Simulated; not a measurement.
# MgNH (triplet): the correlation ladder at distance N1–Mg2 = 2.648 Å, 6-31G

Aim: climb from Hartree-Fock through coupled cluster and multireference methods for MgNH (triplet) at one geometry and basis, and see what each rung misses.

Program: an electronic-structure code, Gaussian basis. Level of theory: 6-31G, core rule «outside noble gas», up to 6 orbitals frozen. These are calculated values, not measurements.

To be run: UHF; CCSD(T) on ROHF; CCSD(T) on UHF; BCCD(T) on ROHF; CISD as a restricted active space (open shells left free, so some higher excitations enter); CCSDT(Q) on ROHF; CCSDT(Q) on UHF; CISDTQ; CCSDTQ on ROHF; CCSDTQ on UHF; CASSCF and MRCISD+Q, 4 electrons in 4 orbitals; CASSCF and NEVPT2, 4 electrons in 4 orbitals; Full CI.

29 further runs of the same task are left out: 14 for a known fault of the program, 12 that didn't finish, 3 set aside as unsound or not needed. Runs told in other sessions of the task aren't counted.

**1. What is computed**

The geometry derives from a PBE0/def2-TZVP stationary point (not a proven minimum). One bond is set to the value named and the two fragments are kept rigid.

3 atoms, charge 0, spin multiplicity 3.

Atoms are counted from 1 here; the program's logs count them from 0.

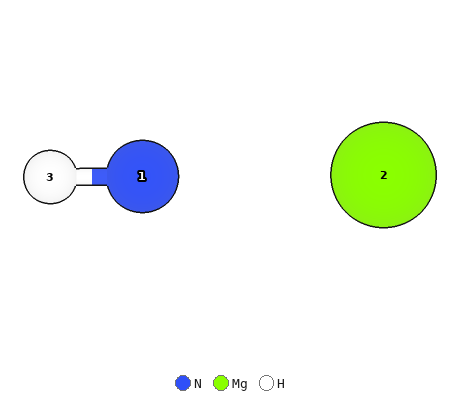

The structure; nitrogen blue, magnesium green, hydrogen white; atoms are numbered from 1 in the order of the file.

In the tables R marks a restricted open-shell determinant and U an unrestricted one; 'pair' is the active space of 4 electrons in 4 orbitals; energies count from the table's Hartree-Fock row.

**2. UHF**

Contents of in.yaml:

```yaml
crystal:
  periodic: [false, false, false]
  atoms:
    - {symbol: N, position_ang: [0.000000, 0.000000, 0.545667]}
    - {symbol: Mg, position_ang: [0.000000, 0.000000, -2.102333]}
    - {symbol: H, position_ang: [0.000000, 0.000000, 1.556667]}
basis:
  gaussian: {orbitals: 6-31G}
magnetization: {spin_polarized: true, initial_magnetization: 2}
hamiltonian: {xc: hf}
output: {orbitals: {seedname: orbitals}}
```

Launch:

```console
dft run in.yaml --threads 1 --pin off --events-out ev --progress --plain --max-ram 2393MiB
```

The program printed:

```text
Functional definition: HF
  name "HF"
  cite "Fock, Z. Phys. 61, 126 (1930) doi:10.1007/BF01340294"
  parent pbe
  exchange = exact_x
  correlation = 0
296 factors; integrals over basis functions are off by at most 3.4e-4 eV
mean field evaluation 1: about -6922.4792 eV, gradient 1.8e1 eV
mean field evaluation 2: about -6922.4969 eV, gradient 1.8e1 eV
mean field evaluation 4: about -6924.6260 eV, gradient 1.7e0 eV
mean field evaluation 8: about -6924.7113 eV, gradient 1.5e-1 eV
mean field evaluation 16: about -6924.7120 eV, gradient 2.7e-5 eV
mean field evaluation 32: about -6926.1752 eV, gradient 4.6e-3 eV
mean field evaluation 64: about -6926.1222 eV, gradient 5.7e-1 eV
mean field evaluation 96: about -6920.3365 eV, gradient 8.3e0 eV
mean field evaluation 128: about -6924.1485 eV, gradient 5.7e-1 eV
mean field evaluation 160: about -6926.1731 eV, gradient 2.3e-2 eV
mean field evaluation 192: about -6922.6308 eV, gradient 8.5e-1 eV
mean field evaluation 224: about -6924.7119 eV, gradient 5.5e-2 eV
mean field evaluation 256: about -6925.4775 eV, gradient 7.1e0 eV
mean field -6926.17518594 eV, -254.5322433531 hartree, gradient 1.1e-5 eV, S^2 2.088639; 10 other end points of the search recorded, 0 dependent functions left out
reference -6926.17518594 eV, -254.5322433531 hartree; 11, 9 occupied and 13, 15 virtual orbitals, 296 factors
Total energy: -6926.17518594 eV, -254.5322433531 hartree
```

Run time: 0.42 s. Hardware: 1 thread of Arm Neoverse V2, shared host.

From the report: ⟨S²⟩ of the determinant 2.089 (pure triplet: 2.00).

**3. CCSD(T) on ROHF**

Edit in.yaml of step 2 so:

```diff
@@ -8,4 +8,4 @@
   gaussian: {orbitals: 6-31G}
-magnetization: {spin_polarized: true, initial_magnetization: 2}
-hamiltonian: {xc: hf}
-output: {orbitals: {seedname: orbitals}}
+magnetization: {spin_polarized: false, initial_magnetization: 2}
+correlation: {method: ccsd_t, electrons: outside_noble_gas}
+output: {forces: true}
```

Launched as before.

The program printed (excerpt; [...] marks lines left out):

```text
Functional definition: HF
  name "HF"
  cite "Fock, Z. Phys. 61, 126 (1930) doi:10.1007/BF01340294"
  parent pbe
[...]
296 factors; integrals over basis functions are off by at most 3.4e-4 eV
[...]
mean field -6926.03207647 eV, -254.5269841772 hartree, gradient 3.0e-6 eV, S^2 2.000000; 9 other end points of the search recorded, 0 dependent functions left out
[...]
determinant -6926.03207647 eV, -254.5269841772 hartree, with singles and doubles -6928.91866735 eV, -254.6330644355 hartree
determinant -6924.63551068 eV, -254.4756613309 hartree, with singles and doubles -6927.72114380 eV, -254.5890562568 hartree
determinant -6920.72380569 eV, -254.3319088239 hartree, with singles and doubles -6923.97665655 eV, -254.4514488883 hartree
determinant -6919.50014078 eV, -254.2869399679 hartree, with singles and doubles -6922.83562729 eV, -254.4095168363 hartree
6 core orbitals not correlated: weight in the atoms' cores, before any rotation towards them, 1.000 or more for the frozen orbitals, at most 0.000 for the correlated occupied ones
reference -6926.03207647 eV, -254.5269841772 hartree; 5, 3 occupied and 13, 15 virtual orbitals, 296 factors
second order -2.06031072 eV of doubles, -0.07424637 eV of singles
cycle   1  -2.88646425 eV  change    1.3e-4 eV  update   9.9e-4
[...]
cycle  10  -2.88704540 eV  change   -1.8e-6 eV  update   7.8e-7
perturbative correction -0.02393014 eV, -0.0008794164 hartree
[...]
Total energy: -6928.94305201 eV, -254.6339605550 hartree
Atom 0 at     0.000000     0.000000     0.545667 Å, force    -0.000000    -0.000000    -1.532392 eV/Å
Atom 1 at     0.000000     0.000000    -2.102333 Å, force    -0.000000    -0.000000    -0.337570 eV/Å
Atom 2 at     0.000000     0.000000     1.556667 Å, force     0.000000     0.000000     1.869962 eV/Å
Dipole moment:     0.000000     0.000000     0.904098 e Å
```

Run time: 1.2 s. Hardware: 1 thread of Arm Neoverse V2, shared host.

From the report: correlation -2.9110 eV; T1 0.021; largest double amplitude 0.12.

**4. CCSD(T) on UHF**

Edit in.yaml of step 3 so:

```diff
@@ -8,3 +8,3 @@
   gaussian: {orbitals: 6-31G}
-magnetization: {spin_polarized: false, initial_magnetization: 2}
+magnetization: {spin_polarized: true, initial_magnetization: 2}
 correlation: {method: ccsd_t, electrons: outside_noble_gas}
```

The command is unchanged.

The program printed (excerpt; [...] marks lines left out):

```text
Functional definition: HF
  name "HF"
  cite "Fock, Z. Phys. 61, 126 (1930) doi:10.1007/BF01340294"
  parent pbe
[...]
296 factors; integrals over basis functions are off by at most 3.4e-4 eV
[...]
mean field -6926.17518594 eV, -254.5322433531 hartree, gradient 8.4e-7 eV, S^2 2.088632; 19 other end points of the search recorded, 0 dependent functions left out
determinant -6926.17518594 eV, -254.5322433531 hartree, with singles and doubles -6928.91964118 eV, -254.6331002229 hartree
determinant -6924.71204352 eV, -254.4784738610 hartree, with singles and doubles -6927.72359527 eV, -254.5891463465 hartree
determinant -6923.67835934 eV, -254.4404866679 hartree, with singles and doubles -6926.11862629 eV, -254.5301648243 hartree
determinant -6923.47350294 eV, -254.4329583341 hartree, with singles and doubles -6926.81217092 eV, -254.5556521194 hartree
[...]
6 core orbitals not correlated: weight in the atoms' cores, before any rotation towards them, 1.000 or more for the frozen orbitals, at most 0.000 for the correlated occupied ones
reference -6926.17317293 eV, -254.5321693763 hartree; 5, 3 occupied and 13, 15 virtual orbitals, 296 factors
second order -2.03219564 eV of doubles, -0.00000000 eV of singles
cycle   1  -2.74677721 eV  change   -4.9e-8 eV  update   1.6e-6
[...]
cycle   3  -2.74677770 eV  change   -4.8e-8 eV  update   4.5e-7
perturbative correction -0.02390228 eV, -0.0008783927 hartree
[...]
Total energy: -6928.94385291 eV, -254.6339899876 hartree
Atom 0 at     0.000000     0.000000     0.545667 Å, force     0.000000    -0.000000    -1.532167 eV/Å
Atom 1 at     0.000000     0.000000    -2.102333 Å, force     0.000000     0.000000    -0.337449 eV/Å
Atom 2 at     0.000000     0.000000     1.556667 Å, force    -0.000000     0.000000     1.869616 eV/Å
Dipole moment:     0.000000    -0.000000     0.904137 e Å
```

Wall time 2.6 s (1 thread of Arm Neoverse V2, shared host).

From the report: ⟨S²⟩ of the determinant 2.023 (pure triplet: 2.00); correlation -2.7707 eV; T1 0.014; largest double amplitude 0.12.

**5. BCCD(T) on ROHF**

Edit in.yaml of step 4 so:

```diff
@@ -8,4 +8,3 @@
   gaussian: {orbitals: 6-31G}
-magnetization: {spin_polarized: true, initial_magnetization: 2}
-correlation: {method: ccsd_t, electrons: outside_noble_gas}
-output: {forces: true}
+magnetization: {spin_polarized: false, initial_magnetization: 2}
+correlation: {method: bccd_t, electrons: outside_noble_gas}
```

The command is unchanged.

The program printed (excerpt; [...] marks lines left out):

```text
Functional definition: HF
  name "HF"
  cite "Fock, Z. Phys. 61, 126 (1930) doi:10.1007/BF01340294"
  parent pbe
[...]
296 factors; integrals over basis functions are off by at most 3.4e-4 eV
[...]
mean field -6926.03207647 eV, -254.5269841772 hartree, gradient 3.0e-6 eV, S^2 2.000000; 9 other end points of the search recorded, 0 dependent functions left out
[...]
determinant -6926.03207647 eV, -254.5269841772 hartree, with singles and doubles -6928.91866735 eV, -254.6330644355 hartree
determinant -6924.63551068 eV, -254.4756613309 hartree, with singles and doubles -6927.72114380 eV, -254.5890562568 hartree
determinant -6920.72380569 eV, -254.3319088239 hartree, with singles and doubles -6923.97665655 eV, -254.4514488883 hartree
determinant -6919.50014078 eV, -254.2869399679 hartree, with singles and doubles -6922.83562729 eV, -254.4095168363 hartree
6 core orbitals not correlated: weight in the atoms' cores, before any rotation towards them, 1.000 or more for the frozen orbitals, at most 0.000 for the correlated occupied ones
reference -6926.03207647 eV, -254.5269841772 hartree; 5, 3 occupied and 13, 15 virtual orbitals, 296 factors
second order -2.06031072 eV of doubles, -0.07424637 eV of singles
cycle   1  -2.88692526 eV  change   -3.3e-4 eV  update   4.2e-3
[...]
cycle  10  -2.88485744 eV  change   -2.0e-6 eV  update   3.5e-6
perturbative correction -0.02592456 eV, -0.0009527100 hartree
Total energy: -6928.94285847 eV, -254.6339534427 hartree
```

Run time: 1.1 s. Hardware: 1 thread of Arm Neoverse V2, shared host.

From the report: correlation -2.9108 eV; largest double amplitude 0.12.

**6. CISD as a restricted active space (open shells left free, so some higher excitations enter)**

Edit in.yaml of step 5 so:

```diff
@@ -9,2 +9,2 @@
 magnetization: {spin_polarized: false, initial_magnetization: 2}
-correlation: {method: bccd_t, electrons: outside_noble_gas}
+correlation: {active_space: {ras: {orbitals: [3, 2, 13], electrons: 8, max_holes: 2, max_particles: 2}, fixed_orbitals: true}}
```

Launched as before.

The program printed:

```text
Functional definition: HF
  name "HF"
  cite "Fock, Z. Phys. 61, 126 (1930) doi:10.1007/BF01340294"
  parent pbe
  exchange = exact_x
  correlation = 0
296 factors; integrals over basis functions are off by at most 3.4e-4 eV
mean field evaluation 1: about -6922.4380 eV, gradient 2.4e1 eV
mean field evaluation 2: about -6922.4502 eV, gradient 2.4e1 eV
mean field evaluation 4: about -6923.5831 eV, gradient 1.6e1 eV
mean field evaluation 8: about -6924.4463 eV, gradient 2.6e0 eV
mean field evaluation 16: about -6924.6355 eV, gradient 1.0e-2 eV
mean field evaluation 32: about -6926.0321 eV, gradient 3.0e-6 eV
mean field evaluation 64: about -6924.6355 eV, gradient 8.3e-5 eV
mean field evaluation 96: about -6920.7247 eV, gradient 4.2e-1 eV
mean field evaluation 128: about -6922.4512 eV, gradient 2.4e1 eV
mean field -6926.03207647 eV, -254.5269841772 hartree, gradient 3.0e-6 eV, S^2 2.000000; 9 other end points of the search recorded, 0 dependent functions left out
reference -6926.03207647 eV, -254.5269841772 hartree; 11, 9 occupied and 13, 15 virtual orbitals, 296 factors
state -6928.74006168 eV, -254.6265007980 hartree
Total energy: -6928.74006168 eV, -254.6265007980 hartree
```

Run time: 0.78 s. Hardware: 1 thread of Arm Neoverse V2, shared host.

From the report: 3,908 determinants.

**7. CCSDT(Q) on ROHF**

Edit in.yaml of step 6 so:

```diff
@@ -9,2 +9,2 @@
 magnetization: {spin_polarized: false, initial_magnetization: 2}
-correlation: {active_space: {ras: {orbitals: [3, 2, 13], electrons: 8, max_holes: 2, max_particles: 2}, fixed_orbitals: true}}
+correlation: {method: ccsdt_q, electrons: outside_noble_gas}
```

The command is unchanged.

The program printed (excerpt; [...] marks lines left out):

```text
Functional definition: HF
  name "HF"
  cite "Fock, Z. Phys. 61, 126 (1930) doi:10.1007/BF01340294"
  parent pbe
[...]
498 factors; integrals over basis functions are off by at most 9.6e-8 eV
[...]
mean field -6926.03209143 eV, -254.5269847269 hartree, gradient 3.0e-6 eV, S^2 2.000000; 9 other end points of the search recorded, 0 dependent functions left out
[...]
determinant -6926.03209143 eV, -254.5269847269 hartree, with singles and doubles -6928.91869522 eV, -254.6330654594 hartree
determinant -6924.63553134 eV, -254.4756620901 hartree, with singles and doubles -6927.72116762 eV, -254.5890571321 hartree
determinant -6920.72388395 eV, -254.3319117001 hartree, with singles and doubles -6923.97673056 eV, -254.4514516079 hartree
determinant -6919.50018458 eV, -254.2869415776 hartree, with singles and doubles -6922.83569053 eV, -254.4095191604 hartree
6 core orbitals not correlated: weight in the atoms' cores, before any rotation towards them, 1.000 or more for the frozen orbitals, at most 0.000 for the correlated occupied ones
reference -6926.03209143 eV, -254.5269847269 hartree; 5, 3 occupied and 13, 15 virtual orbitals, 498 factors
second order -2.06034662 eV of doubles, -0.07424588 eV of singles
cycle   1  -2.60628046 eV  change   -4.7e-1 eV  update   8.1e-2
[...]
cycle  18  -2.91778580 eV  change   -5.2e-7 eV  update   9.5e-7
perturbative correction -0.00267758 eV, -0.0000983993 hartree
Total energy: -6928.95255481 eV, -254.6343097767 hartree
```

Run time: 2.9 s. Hardware: 1 thread of Arm Neoverse V2, shared host.

From the report: correlation -2.9205 eV; T1 0.021; largest double amplitude 0.13.

**8. CCSDT(Q) on UHF**

Edit in.yaml of step 7 so:

```diff
@@ -8,3 +8,3 @@
   gaussian: {orbitals: 6-31G}
-magnetization: {spin_polarized: false, initial_magnetization: 2}
+magnetization: {spin_polarized: true, initial_magnetization: 2}
 correlation: {method: ccsdt_q, electrons: outside_noble_gas}
```

The command is unchanged.

The program printed (excerpt; [...] marks lines left out):

```text
Functional definition: HF
  name "HF"
  cite "Fock, Z. Phys. 61, 126 (1930) doi:10.1007/BF01340294"
  parent pbe
[...]
498 factors; integrals over basis functions are off by at most 9.6e-8 eV
[...]
mean field -6926.17520251 eV, -254.5322439621 hartree, gradient 8.4e-7 eV, S^2 2.088656; 18 other end points of the search recorded, 0 dependent functions left out
determinant -6926.17520251 eV, -254.5322439621 hartree, with singles and doubles -6928.91966739 eV, -254.6331011861 hartree
determinant -6924.71206334 eV, -254.4784745892 hartree, with singles and doubles -6927.72361961 eV, -254.5891472410 hartree
determinant -6923.67841255 eV, -254.4404886236 hartree, with singles and doubles -6926.11869735 eV, -254.5301674356 hartree
determinant -6923.47356071 eV, -254.4329604571 hartree, with singles and doubles -6926.81222702 eV, -254.5556541811 hartree
determinant -6926.17318820 eV, -254.5321699377 hartree, with singles and doubles -6928.91966788 eV, -254.6331012043 hartree
determinant -6926.17520251 eV, -254.5322439621 hartree, with singles and doubles -6928.91972093 eV, -254.6331031538 hartree
determinant -6926.17318820 eV, -254.5321699377 hartree, with singles and doubles -6928.91997886 eV, -254.6331126323 hartree
6 core orbitals not correlated: weight in the atoms' cores, before any rotation towards them, 1.000 or more for the frozen orbitals, at most 0.000 for the correlated occupied ones
reference -6926.17318820 eV, -254.5321699377 hartree; 5, 3 occupied and 13, 15 virtual orbitals, 498 factors
second order -2.03222953 eV of doubles, -0.00000000 eV of singles
cycle   1  -2.47112047 eV  change   -4.4e-1 eV  update   8.0e-2
[...]
cycle  18  -2.77764047 eV  change   -4.0e-7 eV  update   9.6e-7
perturbative correction -0.00269919 eV, -0.0000991934 hartree
Total energy: -6928.95352786 eV, -254.6343455355 hartree
```

It took 4.5 s on 1 thread of Arm Neoverse V2, shared host.

From the report: ⟨S²⟩ of the determinant 2.023 (pure triplet: 2.00); correlation -2.7803 eV; T1 0.014; largest double amplitude 0.13.

**9. CISDTQ**

Edit in.yaml of step 8 so:

```diff
@@ -8,3 +8,3 @@
   gaussian: {orbitals: 6-31G}
-magnetization: {spin_polarized: true, initial_magnetization: 2}
-correlation: {method: ccsdt_q, electrons: outside_noble_gas}
+magnetization: {spin_polarized: false, initial_magnetization: 2}
+correlation: {active_space: {ras: {orbitals: [3, 2, 13], electrons: 8, max_holes: 4, max_particles: 4}, fixed_orbitals: true}}
```

The command is unchanged.

The program printed:

```text
Functional definition: HF
  name "HF"
  cite "Fock, Z. Phys. 61, 126 (1930) doi:10.1007/BF01340294"
  parent pbe
  exchange = exact_x
  correlation = 0
296 factors; integrals over basis functions are off by at most 3.4e-4 eV
mean field evaluation 1: about -6922.4380 eV, gradient 2.4e1 eV
mean field evaluation 2: about -6922.4502 eV, gradient 2.4e1 eV
mean field evaluation 4: about -6923.5831 eV, gradient 1.6e1 eV
mean field evaluation 8: about -6924.4463 eV, gradient 2.6e0 eV
mean field evaluation 16: about -6924.6355 eV, gradient 1.0e-2 eV
mean field evaluation 32: about -6926.0321 eV, gradient 3.0e-6 eV
mean field evaluation 64: about -6924.6355 eV, gradient 8.3e-5 eV
mean field evaluation 96: about -6920.7247 eV, gradient 4.2e-1 eV
mean field evaluation 128: about -6922.4512 eV, gradient 2.4e1 eV
mean field -6926.03207647 eV, -254.5269841772 hartree, gradient 3.0e-6 eV, S^2 2.000000; 9 other end points of the search recorded, 0 dependent functions left out
reference -6926.03207647 eV, -254.5269841772 hartree; 11, 9 occupied and 13, 15 virtual orbitals, 296 factors
state -6928.94786819 eV, -254.6341375464 hartree
Total energy: -6928.94786819 eV, -254.6341375464 hartree
```

Wall time 4.3 s (1 thread of Arm Neoverse V2, shared host).

From the report: 276,300 determinants.

**10. CCSDTQ on ROHF**

Edit in.yaml of step 9 so:

```diff
@@ -9,2 +9,2 @@
 magnetization: {spin_polarized: false, initial_magnetization: 2}
-correlation: {active_space: {ras: {orbitals: [3, 2, 13], electrons: 8, max_holes: 4, max_particles: 4}, fixed_orbitals: true}}
+correlation: {method: ccsdtq, electrons: outside_noble_gas}
```

The command is unchanged.

The program printed (excerpt; [...] marks lines left out):

```text
Functional definition: HF
  name "HF"
  cite "Fock, Z. Phys. 61, 126 (1930) doi:10.1007/BF01340294"
  parent pbe
[...]
498 factors; integrals over basis functions are off by at most 9.6e-8 eV
[...]
mean field -6926.03209143 eV, -254.5269847269 hartree, gradient 3.0e-6 eV, S^2 2.000000; 9 other end points of the search recorded, 0 dependent functions left out
[...]
determinant -6926.03209143 eV, -254.5269847269 hartree, with singles and doubles -6928.91869522 eV, -254.6330654594 hartree
determinant -6924.63553134 eV, -254.4756620901 hartree, with singles and doubles -6927.72116762 eV, -254.5890571321 hartree
determinant -6920.72388395 eV, -254.3319117001 hartree, with singles and doubles -6923.97673056 eV, -254.4514516079 hartree
determinant -6919.50018458 eV, -254.2869415776 hartree, with singles and doubles -6922.83569053 eV, -254.4095191604 hartree
6 core orbitals not correlated: weight in the atoms' cores, before any rotation towards them, 1.000 or more for the frozen orbitals, at most 0.000 for the correlated occupied ones
reference -6926.03209143 eV, -254.5269847269 hartree; 5, 3 occupied and 13, 15 virtual orbitals, 498 factors
second order -2.06034662 eV of doubles, -0.07424588 eV of singles
cycle   1  -2.60628046 eV  change   -4.7e-1 eV  update   8.1e-2
[...]
cycle  26  -2.92098067 eV  change    1.0e-8 eV  update   9.5e-7
Total energy: -6928.95307210 eV, -254.6343287867 hartree
```

It took 23 s on 1 thread of Arm Neoverse V2, shared host.

From the report: correlation -2.9210 eV; T1 0.021; largest double amplitude 0.13.

**11. CCSDTQ on UHF**

Edit in.yaml of step 10 so:

```diff
@@ -8,3 +8,3 @@
   gaussian: {orbitals: 6-31G}
-magnetization: {spin_polarized: false, initial_magnetization: 2}
+magnetization: {spin_polarized: true, initial_magnetization: 2}
 correlation: {method: ccsdtq, electrons: outside_noble_gas}
```

The command is unchanged.

The program printed (excerpt; [...] marks lines left out):

```text
Functional definition: HF
  name "HF"
  cite "Fock, Z. Phys. 61, 126 (1930) doi:10.1007/BF01340294"
  parent pbe
[...]
498 factors; integrals over basis functions are off by at most 9.6e-8 eV
[...]
mean field -6926.17520251 eV, -254.5322439621 hartree, gradient 8.4e-7 eV, S^2 2.088656; 18 other end points of the search recorded, 0 dependent functions left out
determinant -6926.17520251 eV, -254.5322439621 hartree, with singles and doubles -6928.91966739 eV, -254.6331011861 hartree
determinant -6924.71206334 eV, -254.4784745892 hartree, with singles and doubles -6927.72361961 eV, -254.5891472410 hartree
determinant -6923.67841255 eV, -254.4404886236 hartree, with singles and doubles -6926.11869735 eV, -254.5301674356 hartree
determinant -6923.47356071 eV, -254.4329604571 hartree, with singles and doubles -6926.81222702 eV, -254.5556541811 hartree
determinant -6926.17318820 eV, -254.5321699377 hartree, with singles and doubles -6928.91966788 eV, -254.6331012043 hartree
determinant -6926.17520251 eV, -254.5322439621 hartree, with singles and doubles -6928.91972093 eV, -254.6331031538 hartree
determinant -6926.17318820 eV, -254.5321699377 hartree, with singles and doubles -6928.91997886 eV, -254.6331126323 hartree
6 core orbitals not correlated: weight in the atoms' cores, before any rotation towards them, 1.000 or more for the frozen orbitals, at most 0.000 for the correlated occupied ones
reference -6926.17318820 eV, -254.5321699377 hartree; 5, 3 occupied and 13, 15 virtual orbitals, 498 factors
second order -2.03222953 eV of doubles, -0.00000000 eV of singles
cycle   1  -2.47112047 eV  change   -4.4e-1 eV  update   8.0e-2
[...]
cycle  26  -2.78083604 eV  change   -1.2e-7 eV  update   9.7e-7
Total energy: -6928.95402424 eV, -254.6343637771 hartree
```

Run time: 23 s. Hardware: 1 thread of Arm Neoverse V2, shared host.

From the report: ⟨S²⟩ of the determinant 2.023 (pure triplet: 2.00); correlation -2.7808 eV; T1 0.014; largest double amplitude 0.13.

(Continued in part 2 of 2.)
